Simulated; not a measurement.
# Bands, cutoff and cost in G0W0 for CuBiPbS3 (Aikinite), part 2 of 2

Wanted: a G0W0 gap for CuBiPbS3 (Aikinite) that is converged in bands and cutoff, or an estimate of the limit.

G0W0 on LDA, plane waves, PAW. Known limits of the many-body steps: not at the basis limit; no spin polarisation; d shell near the gap, gap tends to lie low; no spin-orbit coupling; coarse k mesh.

So far. Step 4 (1393 empty bands, screening to 110 eV): Against the run with 2×4×2 mesh, 647 empty bands, screening to 66 eV, the gap moves by −0.13 eV.

In doubt: one-shot GW on d or f shells is unsure (steps 2, 3, 4, 5, 6), so the values of those runs are not to be relied on.

## 5. Changing the frequency model: 2×4×2 mesh, 647 empty bands, screening to 66 eV, plasmon pole

A plasmon pole stands in for the full frequency dependence of the screening; this run shows what that costs in accuracy. Bands and cutoff differ from the step before, so it is read against an earlier run that matches them.

input.yaml reads:

```yaml
crystal:
  lattice:
    - [11.638, 0.0, 0.0]
    - [0.0, 4.039, 0.0]
    - [0.0, 0.0, 11.319]
  atoms:
    - { symbol: Cu, position: [0.2338, 0.25, 0.2085] }
    - { symbol: Cu, position: [0.2662, 0.75, 0.7085] }
    - { symbol: Cu, position: [0.7338, 0.25, 0.2915] }
    - { symbol: Cu, position: [0.7662, 0.75, 0.7915] }
    - { symbol: Bi, position: [0.0189, 0.25, 0.6827] }
    - { symbol: Bi, position: [0.4811, 0.75, 0.1827] }
    - { symbol: Bi, position: [0.5189, 0.25, 0.8173] }
    - { symbol: Bi, position: [0.9811, 0.75, 0.3173] }
    - { symbol: Pb, position: [0.8329, 0.25, 0.0105] }
    - { symbol: Pb, position: [0.6671, 0.75, 0.5105] }
    - { symbol: Pb, position: [0.3329, 0.25, 0.4895] }
    - { symbol: Pb, position: [0.1671, 0.75, 0.9895] }
    - { symbol: S, position: [0.716, 0.25, 0.6986] }
    - { symbol: S, position: [0.784, 0.75, 0.1986] }
    - { symbol: S, position: [0.216, 0.25, 0.8014] }
    - { symbol: S, position: [0.284, 0.75, 0.3014] }
    - { symbol: S, position: [0.0467, 0.25, 0.14] }
    - { symbol: S, position: [0.4533, 0.75, 0.64] }
    - { symbol: S, position: [0.5467, 0.25, 0.36] }
    - { symbol: S, position: [0.9533, 0.75, 0.86] }
    - { symbol: S, position: [0.3775, 0.25, 0.0559] }
    - { symbol: S, position: [0.1225, 0.75, 0.5559] }
    - { symbol: S, position: [0.8775, 0.25, 0.4441] }
    - { symbol: S, position: [0.6225, 0.75, 0.9441] }
kpoints:
  mp_grid: { grid: [2, 4, 2] }
hamiltonian:
  xc: lda
scf:
  occupations: { method: fixed }
gw:
  n_empty_bands: 647
  ecut_chi: 66
  qp_bands: [v2, c2]
  qp_kpoints: band_edges
  screening: { model: godby_needs }
```

Launch:

```
dft run input.yaml --threads 32 --pin off --max-ram 129024MiB --backend cuda --events-out ev --progress --plain --runs-dir out --devices 1 --max-vram 157GiB  # rebuilt from the run's record
```

Numbers of over 12 decimals in the logs are rounded to 6 here.

Output:

```text
GPUs: using 1 of 1 available (devices: 1).
[...]
GPU FFT provider: cuFFT
GPU libraries: cuBLAS 13.8.1, cuFFT 12.4.0, cuSOLVER 12.3.2
[...]
Crystal: 24 atoms, lattice volume = 532.060 Å³
Basis set: ecut = 420 eV, 10407 PW (Γ)
Bands: 159, of which v1, the nominal top of the filled ones, is band 132 counted from 1 (131 counted from 0)
Symmetry: 8 space group operations
[...]
k-points: 12 of 16
[...]
1   134      9.7092   -10.6117    -2.8870   -13.9893  0.8011    10.2009    10.1998  root
[...]
11   131      8.2481   -30.6413     4.8642   -25.7443  0.7414     8.2153     8.2153  root
    11   132      8.2481   -30.6413     4.8642   -25.7443  0.7414     8.2153     8.2153  root
    11   133     10.5297   -10.4361    -3.2055   -14.1856  0.7965    11.0749    11.0738  root
    11   134     10.5297   -10.4361    -3.2055   -14.1856  0.7965    11.0749    11.0738  root
[key lines of the parts left out:]
SCF converged after 9 iterations
Free energy (F): -131419.119090 eV
Fermi energy:    9.023047 eV
```

It took 35 s on 1 × NVIDIA GB200 with 32 threads of Arm Neoverse V2, shared host; peak memory 4.5 GiB.

Numbers from this step:

```yaml
bands_summed: 779
plasmon_pole_fit_frequency: 26.16 eV
rpa_eps_infinity_on_this_mesh_eigenvalues: 16.71, 17.57, 17.96
plane_waves_in_the_screening_matrix: 649
g0w0_gap_on_the_mesh: 1.027 eV
k_of_the_valence_top: 0, 0, -0.5
k_of_the_conduction_bottom: 0, 0.25, 0
starting_gap_on_the_mesh: 0.5953 eV
least_direct_g0w0_gap_on_the_computed_points: 1.126 eV
```

Against the run with 2×4×2 mesh, 647 empty bands, screening to 66 eV, the gap moves by −0.05 eV.

## 6. Changing the files: 2×4×2 mesh, 647 empty bands, screening to 66 eV, hard PAW files

Other atomic data (hard PAW) test the pseudisation: the cutoff goes from 420 to 700 eV and the valence electrons from 264 to 328, which opens shells that were frozen.

input.yaml, as its differences from that of step 5:

```diff
@@ -34,2 +34,3 @@
   xc: lda
+  pseudopotentials: { kind: paw, source: dft }
 scf:
@@ -41,2 +42,2 @@
   qp_kpoints: band_edges
-  screening: { model: godby_needs }
+  screening: { model: contour_deformation }
```

Output:

```text
GPUs: using 1 of 1 available (devices: 1).
[...]
Crystal: 24 atoms, lattice volume = 532.060 Å³
Basis set: ecut = 700 eV, 22375 PW (Γ)
Bands: 197, of which v1, the nominal top of the filled ones, is band 164 counted from 1 (163 counted from 0)
Symmetry: 8 space group operations
[...]
k-points: 12 of 16
[...]
1   166     10.6374   -10.5954    -2.8813   -13.9728  0.7709    11.1390    11.1334  root
[...]
11   163      9.1739   -30.6480     4.8592   -25.7491  0.6798     9.1342     9.1343  root
    11   164      9.1739   -30.6480     4.8592   -25.7491  0.6798     9.1342     9.1343  root
    11   165     11.4573   -10.4240    -3.2182   -14.1725  0.7635    11.9957    11.9878  root
    11   166     11.4573   -10.4240    -3.2182   -14.1725  0.7635    11.9957    11.9878  root
[key lines of the parts left out:]
SCF converged after 11 iterations
Free energy (F): -159651.527719 eV
Fermi energy:    9.948546 eV
```

It took 66 s on 1 × NVIDIA GB200 with 32 threads; peak memory 8.4 GiB.

This step gave:

```yaml
bands_summed: 811
rpa_eps_infinity_on_this_mesh_eigenvalues: 16.66, 17.52, 17.91
plane_waves_in_the_screening_matrix: 649
g0w0_gap_on_the_mesh: 1.069 eV
k_of_the_valence_top: 0, 0, -0.5
k_of_the_conduction_bottom: 0, 0.25, 0
starting_gap_on_the_mesh: 0.5978 eV
least_direct_g0w0_gap_on_the_computed_points: 1.165 eV
```

Against the run with 2×4×2 mesh, 647 empty bands, screening to 66 eV, the gap moves by −0.004 eV.

## 7. Side by side

Times are wall times on 1 × NVIDIA GB200 with 32 threads of Arm Neoverse V2, shared host, good to a factor of about two.

```tsv
mesh	files	frequency	bands summed	cutoff (eV)	start (eV)	G0W0 (eV)	time	host memory (GiB)
2×4×2	default PAW	contour deformation	361	33	0.595	1.449	23 s	2.7
2×4×2	default PAW	contour deformation	779	66	0.595	1.073	37 s	4.5
2×4×2	default PAW	contour deformation	1525	110	0.595	0.944	94 s	8.9
2×4×2	default PAW	plasmon pole	779	66	0.595	1.027	35 s	4.5
2×4×2	hard PAW	contour deformation	811	66	0.598	1.069	66 s	8.4
```

How the two edges are built up, in eV (the quasiparticle level is the starting level plus Σx plus Σc less Vxc):

```tsv
run	edge	start	Σx	Σc	Vxc	Z	QP
361 bands	valence top	9.02	-28.09	3.74	-24.28	0.72	8.95
361 bands	conduction bottom	9.62	-10.24	-2.67	-13.68	0.78	10.40
779 bands	valence top	9.02	-28.09	3.83	-24.28	0.71	9.04
779 bands	conduction bottom	9.62	-10.24	-2.95	-13.68	0.77	10.11
1525 bands	valence top	9.02	-28.09	3.77	-24.28	0.70	8.98
1525 bands	conduction bottom	9.62	-10.24	-3.15	-13.68	0.77	9.92
```

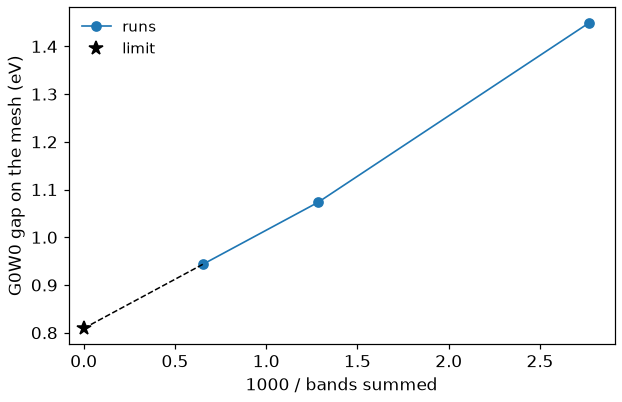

The gap against one over the number of bands; the dashed line carries the two highest rungs to the limit.

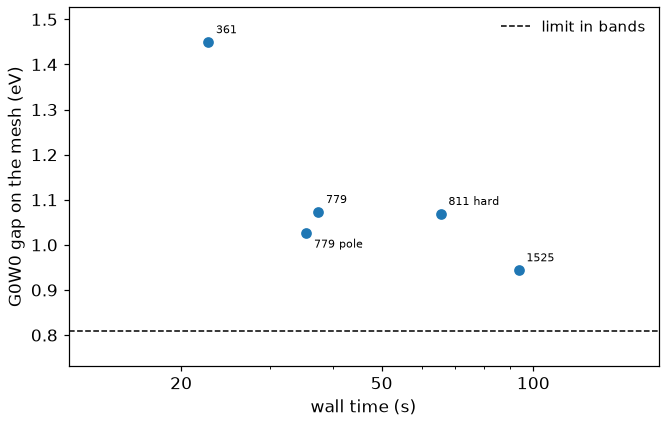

Result against wall time.

## 8. Results

- 361 bands, 33 eV: 1.449 eV
- 779 bands, 66 eV: 1.073 eV
- 1525 bands, 110 eV: 0.944 eV
- estimated limit in bands and cutoff: 0.81 eV
- mesh and start: 2×4×2, LDA

A line in one over the bands through the two highest rungs gives 0.81 eV, −0.13 eV from the top rung; the pair below gives 0.75 eV, in fair agreement. The rungs stand 0.64 eV (361 bands), 0.26 eV (779 bands) and 0.13 eV (1525 bands) from it. From 361 to 1525 bands the gap moves by −0.51 eV while the time grows 4.1-fold. Σc changes by +0.03 eV at the valence top and −0.48 eV at the conduction bottom, so the conduction edge carries most of the change. The plasmon-pole model gives −0.05 eV against contour deformation, 10 % of the correction, and saved no time in this program. Hard PAW files move the gap by −0.004 eV at equal bands and cutoff, +0.003 eV of it in the start. The 2×4×2 mesh is coarse for this cell (its supercell is 16 Å along the shortest edge). The RPA ε∞ on it, from the LDA start, is 16.67, 17.48 and 17.88; such meshes misread the long-range screening, most where the gap is narrow. Where an edge is built on 6p states of lead, bismuth or thallium, scalar-relativistic gaps usually stand too wide, by a few tenths to over one eV. A d shell, filled or nearly so, lies near the gap. One-shot GW converges very slowly in bands there, not always from below, and on a semilocal start the gap tends to come out low; starts rich in exact exchange can overshoot instead. The many-body steps are scalar-relativistic: spin-orbit coupling is not in them.

[Paths, hosts, dates, memory and timing lines, banners, echoed tables and standing remarks are left out of the program output.]

[Logs are printed without paths, hosts, clocks, repeated set-up lines and the standing remarks that a program may print on its own settings, such as how far it seeks lower states.]

[Runs of the session that timed out or met a known fault of the program may be left out.]

[Cells called generated may have been cut or substituted from an entry of the Crystallography Open Database or the Materials Project.]

[Hosts, paths, dates, database ids (printed as entryN), source tags and the programs' standing remarks are cut or masked in the printed files.]
